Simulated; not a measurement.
# Run report: C20O, geometry relaxation (part 1 of 3)

The run: geometry relaxation of C20O (slab, 21 atoms in the cell). Method and program: DFT PBE, scalar-relativistic, plane waves, PAW, PAW set soft_1, no spin polarisation.

The structure derives from a Materials Project entry. The input holds or restrains some coordinates. Forces given for the steps count only the free coordinates. Figures and captions count atoms from 1; the log counts them from 0 in places.

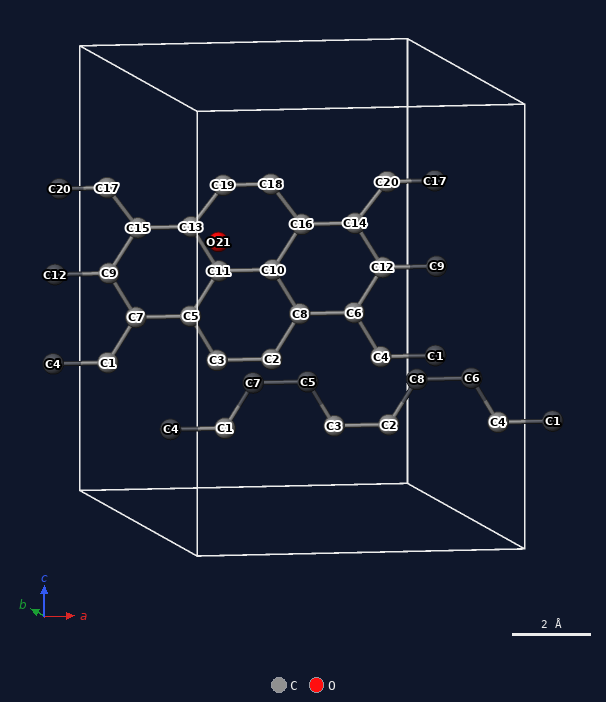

**Figure 1.** The starting structure (ball-and-stick view of the cell of the calculation, with the vacuum cut short, seen slightly off an axis; neighbours outside the cell are drawn fainter; atoms are numbered from 1 in the order of the input). An atom can appear more than once, as a periodic image.

### The input
```yaml
crystal:
  lattice:
    - [8.5436715405, 0.0, 0.0]
    - [-2.1359178851, 8.6110540208, 0.0]
    - [0.0, 0.0, 20.2788032239]
  atoms:
    - { symbol: C, position: [0.0782061927, 0.9794914374, 0.197250299] }
    - { symbol: C, position: [0.5782061927, 0.9794914374, 0.197250299] }
    - { symbol: C, position: [0.411539526, 0.9794914374, 0.197250299] }
    - { symbol: C, position: [0.911539526, 0.9794914374, 0.197250299] }
    - { symbol: C, position: [0.3230790521, 0.9589828748, 0.2574344206] }
    - { symbol: C, position: [0.823079052, 0.9589828748, 0.2574344206] }
    - { symbol: C, position: [0.1564123854, 0.9589828748, 0.2574344206] }
    - { symbol: C, position: [0.6564123854, 0.9589828748, 0.2574344206] }
    - { symbol: C, position: [0.0669022322, 0.9383832545, 0.3175270258] }
    - { symbol: C, position: [0.5669022322, 0.9383832545, 0.3175270258] }
    - { symbol: C, position: [0.4022890672, 0.9383830569, 0.3175270292] }
    - { symbol: C, position: [0.9022890672, 0.9383830569, 0.3175270292] }
    - { symbol: C, position: [0.3111132839, 0.9176696404, 0.3778998177] }
    - { symbol: C, position: [0.8111132839, 0.9176696404, 0.3778998177] }
    - { symbol: C, position: [0.1477212297, 0.9176696493, 0.3778997293] }
    - { symbol: C, position: [0.6477212297, 0.9176696493, 0.3778997293] }
    - { symbol: C, position: [0.0473700365, 0.898797004, 0.4329048735] }
    - { symbol: C, position: [0.5473700365, 0.898797004, 0.4329048735] }
    - { symbol: C, position: [0.4020265048, 0.8987962851, 0.4329053903] }
    - { symbol: C, position: [0.9020265048, 0.8987962851, 0.4329053903] }
    - { symbol: O, position: [0.2973700365, 1.648797004, 0.3812094968] }
basis:
  ecutwfc: 420
kpoints:
  mp_grid: { grid: [4, 3, 1] }
hamiltonian:
  xc: pbe
  pseudopotentials: { kind: paw, paw: { folder: soft_1 } }
scf:
  occupations: { method: gaussian, width: 0.1 }
output:
  forces: true
  eigenvalues: true
relax:
  adjacent_minimum: "off"
  f_tol: 0.025
  max_steps: 16
  constraints:
    - { sites: [0, 1, 2, 3, 4, 5, 6, 7, 8, 9, 10, 11, 12, 13, 14, 15, 16, 17, 18, 19] }
    - { sites: [20], fix: xy }
efield:
  axis: 3
  dipole_correction: true
  ramp_width: 0.04
```

Run on 4 threads of Arm Neoverse V1, 24 GiB of memory available, shared host.

Launched with:
```bash
dft run input.yaml --threads 4 --pin off --max-ram 12288MiB --backend cpu --events-out ev --progress --plain --runs-dir out
```

### Output
```
Engine: dft, aarch64-unknown-linux-gnu
Pseudopotentials: kind: paw
Pseudopotential: C, paw, valence charge 4, recommended cutoff 420 eV (normal), [file]
Pseudopotential: O, paw, valence charge 6, recommended cutoff 420 eV (normal), [file]
Functional definition: PBE
  parameter kappa = 0.804
  parameter beta = 0.06672455060314922
  exchange = pbe_x(kappa = kappa, mu = beta*pi^2/3)
  correlation = pbe_c(beta = beta)
Crystal: 21 atoms, lattice volume = 1491.912 Å³
Basis set: ecut = 420 eV, 29123 PW (Γ), exchange–correlation on 120×120×288 points (8 copies of the dense FFT grid, shifted against one another)
Bands: 64, of which v1, the nominal top of the filled ones, is band 43 counted from 1 (42 counted from 0)
Symmetry: 1 space group operations
Space group: P1 (ITA 1), of the structure as read, at distance tolerance 1.1e-4 Å
k-points: 7 of 12 (time reversal used)
Non-local potential: C, projectors of the file, l = 0: 2, l = 1: 2, l = 2: 1
Non-local potential: O, projectors of the file, l = 0: 2, l = 1: 2, l = 2: 1
PAW form: soft (Blöchl's): semilocal exchange-correlation on the pseudo side does not see the compensation charge
PAW one-centre angular grid: C, 110 points (default); XC on 64 Gauss nodes
PAW one-centre angular grid: O, 110 points (default); XC on 64 Gauss nodes
Initial wavefunctions: pseudopotential atomic-orbital guess
Functional: x = pbe(κ = 0.804, μ = 0.2195149727645171), c = pbe(β = 0.06672455060314922)
SCF iter   1: F=—  HF=-5573.064319 eV  |F-HF|=—  |Δ(HF+E_count)|=         —  Δρ=4.85e-2  dr2=3.44e1  ethr=3.10e-3  p=0.000 e·Å  D=1.30e-7 V/Å  ΔV_dip=-0.00 eV  dr2_dipole=2.67e-1  V_vac-E_F(+/−)=8.86/8.86 eV  ⟨swp⟩=12.4  Hψ=2847  notcnv=0  defer=39
efield: sawtooth ramp at fractional position 0.7951 (placed from the atoms, in the widest stretch of the axis that holds none; the zero of the levels goes with the place), width 0.0400; the density the first Hamiltonian is built on has a dipole p = 0.000 e·Å; the dipole correction subtracts the counter field D = 1.30e-7 V/Å, which shifts the + side's vacuum level by -0.00 eV against the − side's; the planar-averaged density in the ramp window peaks in size at 2.4e-7 e/Å³
preconditioner: auto → LDOS  [insulator: Δε(μ)=0.131 eV  Ē_g=13.031 eV  σ=0.100 eV  W_gap=0.65  n_scr=118 (ndim 8)  ℏωp=8.7 eV  f_vac=0.768  D(μ)=3.80/eV (n_scr^D=4)  ε∞_Penn≈1.4  β→1.0]
SCF iter   2: F=—  HF=-5578.252633 eV  |F-HF|=—  |Δ(HF+E_count)|=    5.19e0  Δρ=7.84e-2  dr2=2.24e2  ethr=3.10e-3  p=-0.663 e·Å  D=-8.04e-2 V/Å  ΔV_dip=1.63 eV  dr2_dipole=1.80e1  V_vac-E_F(+/−)=4.00/2.37 eV  ⟨swp⟩=6.0  Hψ=1232  notcnv=0  defer=89  recentre
SCF iter   3: F=—  HF=-5564.917967 eV  |F-HF|=—  |Δ(HF+E_count)|=    1.33e1  Δρ=3.49e-2  dr2=4.47e1  ethr=3.10e-3  p=0.536 e·Å  D=6.50e-2 V/Å  ΔV_dip=-1.32 eV  dr2_dipole=4.07e0  V_vac-E_F(+/−)=6.27/7.58 eV  ⟨swp⟩=4.0  Hψ=1133  notcnv=0  defer=85
SCF iter   4: F=—  HF=-5561.618635 eV  |F-HF|=—  |Δ(HF+E_count)|=    3.30e0  Δρ=1.83e-2  dr2=1.18e1  ethr=3.10e-3  p=0.189 e·Å  D=2.29e-2 V/Å  ΔV_dip=-0.46 eV  dr2_dipole=5.78e-1  V_vac-E_F(+/−)=6.23/6.69 eV  ⟨swp⟩=2.9  Hψ=790  notcnv=0  defer=91
SCF iter   5: F=—  HF=-5561.157082 eV  |F-HF|=—  |Δ(HF+E_count)|=   4.62e-1  Δρ=1.34e-2  dr2=6.53e0  ethr=3.10e-3  p=0.185 e·Å  D=2.24e-2 V/Å  ΔV_dip=-0.45 eV  dr2_dipole=3.58e-1  V_vac-E_F(+/−)=6.14/6.59 eV  ⟨swp⟩=1.0  Hψ=518  notcnv=0  defer=91
SCF iter   6: F=—  HF=-5561.057989 eV  |F-HF|=—  |Δ(HF+E_count)|=   9.91e-2  Δρ=2.24e-2  dr2=1.17e1  ethr=3.10e-3  p=0.076 e·Å  D=9.19e-3 V/Å  ΔV_dip=-0.19 eV  dr2_dipole=6.00e-1  V_vac-E_F(+/−)=5.86/6.05 eV  ⟨swp⟩=1.7  Hψ=367  notcnv=0  defer=91
SCF iter   7: F=—  HF=-5561.028270 eV  |F-HF|=—  |Δ(HF+E_count)|=   2.97e-2  Δρ=1.12e-2  dr2=1.14e0  ethr=3.10e-3  p=0.143 e·Å  D=1.73e-2 V/Å  ΔV_dip=-0.35 eV  dr2_dipole=4.50e-2  V_vac-E_F(+/−)=5.97/6.32 eV  ⟨swp⟩=1.6  Hψ=538  notcnv=0  defer=79
SCF iter   8: F=—  HF=-5560.929262 eV  |F-HF|=—  |Δ(HF+E_count)|=   9.90e-2  Δρ=7.12e-3  dr2=3.65e-1  ethr=1.32e-3  p=0.129 e·Å  D=1.56e-2 V/Å  ΔV_dip=-0.32 eV  dr2_dipole=1.24e-2  V_vac-E_F(+/−)=5.98/6.30 eV  ⟨swp⟩=1.0  Hψ=409  notcnv=0  defer=79
SCF iter   9: F=—  HF=-5560.895921 eV  |F-HF|=—  |Δ(HF+E_count)|=   3.33e-2  Δρ=4.04e-3  dr2=9.99e-2  ethr=4.25e-4  p=0.119 e·Å  D=1.44e-2 V/Å  ΔV_dip=-0.29 eV  dr2_dipole=1.35e-5  V_vac-E_F(+/−)=5.96/6.26 eV  ⟨swp⟩=1.3  Hψ=468  notcnv=0  defer=79
SCF iter  10: F=—  HF=-5560.897270 eV  |F-HF|=—  |Δ(HF+E_count)|=   1.35e-3  Δρ=5.24e-3  dr2=3.46e-1  ethr=1.16e-4  p=0.109 e·Å  D=1.32e-2 V/Å  ΔV_dip=-0.27 eV  dr2_dipole=7.87e-3  V_vac-E_F(+/−)=5.96/6.22 eV  ⟨swp⟩=2.0  Hψ=422  notcnv=0  defer=79  recentre
SCF iter  11: F=—  HF=-5560.889661 eV  |F-HF|=—  |Δ(HF+E_count)|=   7.61e-3  Δρ=2.95e-3  dr2=3.92e-2  ethr=1.16e-4  p=0.110 e·Å  D=1.34e-2 V/Å  ΔV_dip=-0.27 eV  dr2_dipole=1.13e-7  V_vac-E_F(+/−)=5.99/6.26 eV  ⟨swp⟩=1.3  Hψ=359  notcnv=0  defer=79
SCF iter  12: F=—  HF=-5560.887432 eV  |F-HF|=—  |Δ(HF+E_count)|=   2.23e-3  Δρ=2.12e-3  dr2=5.71e-2  ethr=4.55e-5  p=0.111 e·Å  D=1.34e-2 V/Å  ΔV_dip=-0.27 eV  dr2_dipole=2.51e-3  V_vac-E_F(+/−)=6.02/6.29 eV  ⟨swp⟩=1.3  Hψ=359  notcnv=0  defer=79
SCF iter  13: F=—  HF=-5560.885001 eV  |F-HF|=—  |Δ(HF+E_count)|=   2.43e-3  Δρ=2.14e-4  dr2=4.94e-4  ethr=4.55e-5  p=0.107 e·Å  D=1.30e-2 V/Å  ΔV_dip=-0.26 eV  dr2_dipole=2.62e-5  V_vac-E_F(+/−)=6.01/6.27 eV  ⟨swp⟩=1.0  Hψ=420  notcnv=0  defer=79
SCF iter  14: F=—  HF=-5560.884955 eV  |F-HF|=—  |Δ(HF+E_count)|=   4.55e-5  Δρ=1.65e-4  dr2=7.03e-4  ethr=5.74e-7  p=0.107 e·Å  D=1.30e-2 V/Å  ΔV_dip=-0.26 eV  dr2_dipole=5.76e-5  V_vac-E_F(+/−)=6.01/6.28 eV  ⟨swp⟩=2.1  Hψ=638  notcnv=0  defer=79
SCF iter  15: F=—  HF=-5560.885094 eV  |F-HF|=—  |Δ(HF+E_count)|=   1.39e-4  Δρ=4.35e-4  dr2=1.20e-3  ethr=5.74e-7  p=0.106 e·Å  D=1.28e-2 V/Å  ΔV_dip=-0.26 eV  dr2_dipole=1.18e-5  V_vac-E_F(+/−)=6.01/6.27 eV  ⟨swp⟩=1.3  Hψ=359  notcnv=0  defer=79
SCF iter  16: F=—  HF=-5560.885040 eV  |F-HF|=—  |Δ(HF+E_count)|=   5.44e-5  Δρ=2.36e-4  dr2=3.73e-4  ethr=5.74e-7  p=0.106 e·Å  D=1.28e-2 V/Å  ΔV_dip=-0.26 eV  dr2_dipole=4.22e-6  V_vac-E_F(+/−)=6.02/6.28 eV  ⟨swp⟩=1.0  Hψ=357  notcnv=0  defer=79
SCF iter  17: F=—  HF=-5560.885019 eV  |F-HF|=—  |Δ(HF+E_count)|=   2.08e-5  Δρ=7.07e-5  dr2=3.34e-5  ethr=4.34e-7  p=0.106 e·Å  D=1.29e-2 V/Å  ΔV_dip=-0.26 eV  dr2_dipole=3.28e-7  V_vac-E_F(+/−)=6.02/6.28 eV  ⟨swp⟩=1.0  Hψ=357  notcnv=0  defer=79
SCF iter  18: F=-5560.885019 eV  HF=-5560.885018 eV  |F-HF|=5.69e-7  |Δ(HF+E_count)|=   6.56e-7  Δρ=1.00e-5  dr2=1.53e-6  ethr=1.82e-8  p=0.106 e·Å  D=1.29e-2 V/Å  ΔV_dip=-0.26 eV  dr2_dipole=2.29e-8  V_vac-E_F(+/−)=6.02/6.28 eV  ⟨swp⟩=30.6  Hψ=3520  notcnv=0
SCF 1 converged in 18 iterations: F = -5560.885019 eV  dr2 = 1.53e-6
  greatest PAW one-centre occupation: 0.884 electrons in one spin orbital (limit 2), on the O atom at site 20 (counted from 0), in its partial waves of l = 0
relax step   1: F+E_penalty+E_count = -5560.88501895 eV  Δ(F+E_penalty+E_count) = +0.000e0 eV  max|allowed force component| = 3.344e-1 eV/Å  Δτ_max = 0.0000 Å  (18 SCF iters, dr2 threshold 1.56e-5 eV, accepted)
Initial density: handed on by an earlier stage of this run
Initial wavefunctions: those handed on with the density
iter 1 solved again at ethr=2.57e-4 eV; its pass at ethr=3.10e-3 eV (dr2=2.21e-1 eV) is discarded
SCF iter   1: F=—  HF=-5560.980955 eV  |F-HF|=—  |Δ(HF+E_count)|=         —  Δρ=7.28e-3  dr2=2.11e-1  ethr=2.57e-4  p=0.106 e·Å  D=1.29e-2 V/Å  ΔV_dip=-0.26 eV  dr2_dipole=5.16e-5  V_vac-E_F(+/−)=6.00/6.26 eV  ⟨swp⟩=1.0  Hψ=1191  notcnv=0  defer=85
efield: sawtooth ramp at fractional position 0.7951 (handed on by an earlier solve), width 0.0400; the density the first Hamiltonian is built on has a dipole p = 0.106 e·Å; the dipole correction subtracts the counter field D = 1.29e-2 V/Å, which shifts the + side's vacuum level by -0.26 eV against the − side's; the planar-averaged density in the ramp window peaks in size at 4.7e-7 e/Å³
preconditioner: auto → LDOS  [insulator: Δε(μ)=0.143 eV  Ē_g=12.036 eV  σ=0.100 eV  W_gap=0.50  n_scr=118 (ndim 8)  ℏωp=8.9 eV  f_vac=0.786  D(μ)=10.56/eV (n_scr^D=36)  ε∞_Penn≈1.5  β→1.0]
SCF iter   2: F=—  HF=-5561.115493 eV  |F-HF|=—  |Δ(HF+E_count)|=   1.35e-1  Δρ=1.96e-2  dr2=3.85e0  ethr=2.45e-4  p=0.080 e·Å  D=9.65e-3 V/Å  ΔV_dip=-0.20 eV  dr2_dipole=1.05e-1  V_vac-E_F(+/−)=5.95/6.14 eV  ⟨swp⟩=2.0  Hψ=637  notcnv=0  defer=85  recentre
SCF iter   3: F=—  HF=-5560.956000 eV  |F-HF|=—  |Δ(HF+E_count)|=   1.59e-1  Δρ=2.80e-3  dr2=6.23e-2  ethr=2.45e-4  p=0.100 e·Å  D=1.21e-2 V/Å  ΔV_dip=-0.25 eV  dr2_dipole=3.74e-3  V_vac-E_F(+/−)=6.05/6.29 eV  ⟨swp⟩=2.0  Hψ=788  notcnv=0  defer=91
SCF iter   4: F=—  HF=-5560.956140 eV  |F-HF|=—  |Δ(HF+E_count)|=   1.40e-4  Δρ=1.51e-3  dr2=2.22e-2  ethr=7.25e-5  p=0.088 e·Å  D=1.06e-2 V/Å  ΔV_dip=-0.22 eV  dr2_dipole=1.21e-3  V_vac-E_F(+/−)=6.07/6.28 eV  ⟨swp⟩=1.0  Hψ=357  notcnv=0  defer=91
SCF iter   5: F=—  HF=-5560.956283 eV  |F-HF|=—  |Δ(HF+E_count)|=   1.44e-4  Δρ=1.30e-3  dr2=1.07e-2  ethr=2.58e-5  p=0.081 e·Å  D=9.83e-3 V/Å  ΔV_dip=-0.20 eV  dr2_dipole=3.72e-4  V_vac-E_F(+/−)=6.07/6.27 eV  ⟨swp⟩=1.0  Hψ=357  notcnv=0  defer=91
SCF iter   6: F=—  HF=-5560.955550 eV  |F-HF|=—  |Δ(HF+E_count)|=   7.33e-4  Δρ=2.15e-4  dr2=5.14e-4  ethr=1.25e-5  p=0.078 e·Å  D=9.42e-3 V/Å  ΔV_dip=-0.19 eV  dr2_dipole=3.93e-5  V_vac-E_F(+/−)=6.08/6.27 eV  ⟨swp⟩=1.0  Hψ=357  notcnv=0  defer=91
SCF iter   7: F=—  HF=-5560.955604 eV  |F-HF|=—  |Δ(HF+E_count)|=   5.33e-5  Δρ=2.46e-4  dr2=3.32e-4  ethr=5.98e-7  p=0.076 e·Å  D=9.21e-3 V/Å  ΔV_dip=-0.19 eV  dr2_dipole=3.85e-7  V_vac-E_F(+/−)=6.08/6.26 eV  ⟨swp⟩=2.0  Hψ=483  notcnv=0  defer=91
SCF iter   8: F=—  HF=-5560.955644 eV  |F-HF|=—  |Δ(HF+E_count)|=   4.06e-5  Δρ=8.15e-5  dr2=1.12e-4  ethr=3.86e-7  p=0.075 e·Å  D=9.07e-3 V/Å  ΔV_dip=-0.18 eV  dr2_dipole=9.81e-7  V_vac-E_F(+/−)=6.08/6.26 eV  ⟨swp⟩=1.3  Hψ=359  notcnv=0  defer=91
SCF iter   9: F=—  HF=-5560.955654 eV  |F-HF|=—  |Δ(HF+E_count)|=   1.01e-5  Δρ=3.91e-5  dr2=2.14e-5  ethr=1.30e-7  p=0.074 e·Å  D=8.99e-3 V/Å  ΔV_dip=-0.18 eV  dr2_dipole=1.25e-7  V_vac-E_F(+/−)=6.08/6.26 eV  ⟨swp⟩=1.0  Hψ=357  notcnv=0  defer=91
SCF iter  10: F=-5560.955656 eV  HF=-5560.955652 eV  |F-HF|=3.46e-6  |Δ(HF+E_count)|=   1.75e-6  Δρ=1.42e-5  dr2=1.84e-6  ethr=8.12e-9  p=0.074 e·Å  D=8.96e-3 V/Å  ΔV_dip=-0.18 eV  dr2_dipole=2.88e-10  V_vac-E_F(+/−)=6.08/6.26 eV  ⟨swp⟩=19.1  Hψ=2390  notcnv=0
SCF 2 converged in 10 iterations: F = -5560.955656 eV  dr2 = 1.84e-6
[... from here on the iterations of each SCF are left out, up to the last one ...]
relax step   2: F+E_penalty+E_count = -5560.95565594 eV  Δ(F+E_penalty+E_count) = -7.064e-2 eV  max|allowed force component| = 3.876e-1 eV/Å  Δτ_max = 0.1950 Å  (10 SCF iters, dr2 threshold 6.99e-6 eV, accepted)
efield: sawtooth ramp at fractional position 0.7951 (handed on by an earlier solve), width 0.0400; the density the first Hamiltonian is built on has a dipole p = 0.074 e·Å; the dipole correction subtracts the counter field D = 8.96e-3 V/Å, which shifts the + side's vacuum level by -0.18 eV against the − side's; the planar-averaged density in the ramp window peaks in size at 4.4e-7 e/Å³
preconditioner: auto → LDOS  [insulator: Δε(μ)=0.156 eV  Ē_g=12.046 eV  σ=0.100 eV  W_gap=0.51  n_scr=118 (ndim 8)  ℏωp=8.9 eV  f_vac=0.786  D(μ)=10.17/eV (n_scr^D=36)  ε∞_Penn≈1.5  β→1.0]
SCF 3 converged in 10 iterations: F = -5561.034552 eV  dr2 = 9.52e-7
relax step   3: F+E_penalty+E_count = -5561.03455226 eV  Δ(F+E_penalty+E_count) = -7.890e-2 eV  max|allowed force component| = 4.157e-1 eV/Å  Δτ_max = 0.1950 Å  (10 SCF iters, dr2 threshold 9.39e-6 eV, accepted)
efield: sawtooth ramp at fractional position 0.7951 (handed on by an earlier solve), width 0.0400; the density the first Hamiltonian is built on has a dipole p = 0.038 e·Å; the dipole correction subtracts the counter field D = 4.64e-3 V/Å, which shifts the + side's vacuum level by -0.09 eV against the − side's; the planar-averaged density in the ramp window peaks in size at 3.9e-7 e/Å³
preconditioner: auto → LDOS  [insulator: Δε(μ)=0.160 eV  Ē_g=12.055 eV  σ=0.100 eV  W_gap=0.52  n_scr=118 (ndim 8)  ℏωp=8.9 eV  f_vac=0.786  D(μ)=10.01/eV (n_scr^D=32)  ε∞_Penn≈1.5  β→1.0]
SCF 4 converged in 8 iterations: F = -5561.114979 eV  dr2 = 6.21e-5
```

Time and hardware: the PBE relaxation behind this (21 atoms in its input) needed 2.7 min of wall time on 4 threads of Arm Neoverse V1. The machine was shared, so the time is rough. The program was a development build.
